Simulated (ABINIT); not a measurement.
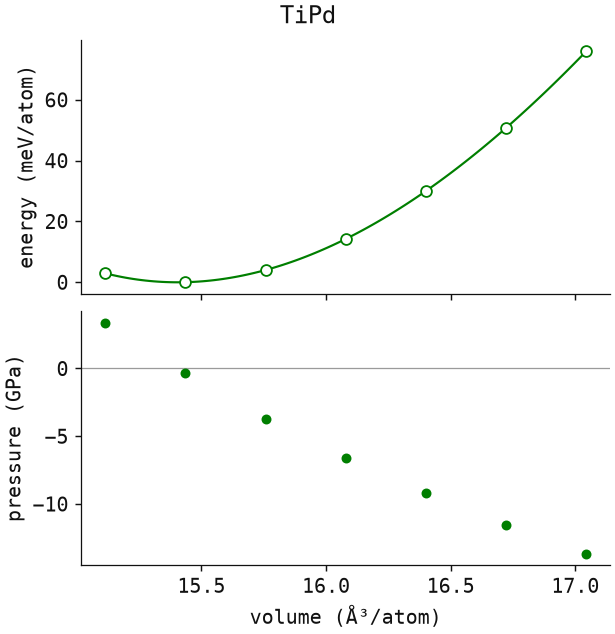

The plot gives the computed energy and pressure against volume for TiPd, space group Pm-3m (No. 221).

Cell as given: a = 3.180 Å, b = 3.180 Å, c = 3.180 Å, α = 90.00°, β = 90.00°, γ = 90.00°; 2 atoms.

Calculation (ABINIT 10.8.3): plane-wave DFT, no spin polarisation; energies at scaled volumes of the given cell, shape and fractions fixed, counted from the fit's minimum, third-order Birch-Murnaghan fit. Level: PBEsol.

k mesh 8×8×8; occupations Fermi–Dirac; smearing width 0.05 eV; potentials JTH PAW PBE v2.0; wave cutoff 598.7 eV; program settings ecut fine grid 1197.3 eV.

Give the values behind the plot as a table.

| volume (Å³/atom) | energy (meV/atom) | pressure (GPa) |
| --- | --- | --- |
| 15.11 | 3.00 | 3.39 |
| 15.44 | −0.02 | −0.37 |
| 15.76 | 4.01 | −3.70 |
| 16.08 | 14.33 | −6.61 |
| 16.40 | 29.93 | −9.18 |
| 16.72 | 50.69 | −11.54 |
| 17.04 | 75.93 | −13.66 |

Caveats: pressures at fixed basis lie under the slope of the energies.

The PBEsol equation of state behind this (2 atoms in its input) needed 7.8 min on one thread of Arm Neoverse V1. Command: `abinit run.abi > log 2>&1`. The host was shared with other jobs, which can slow a run.
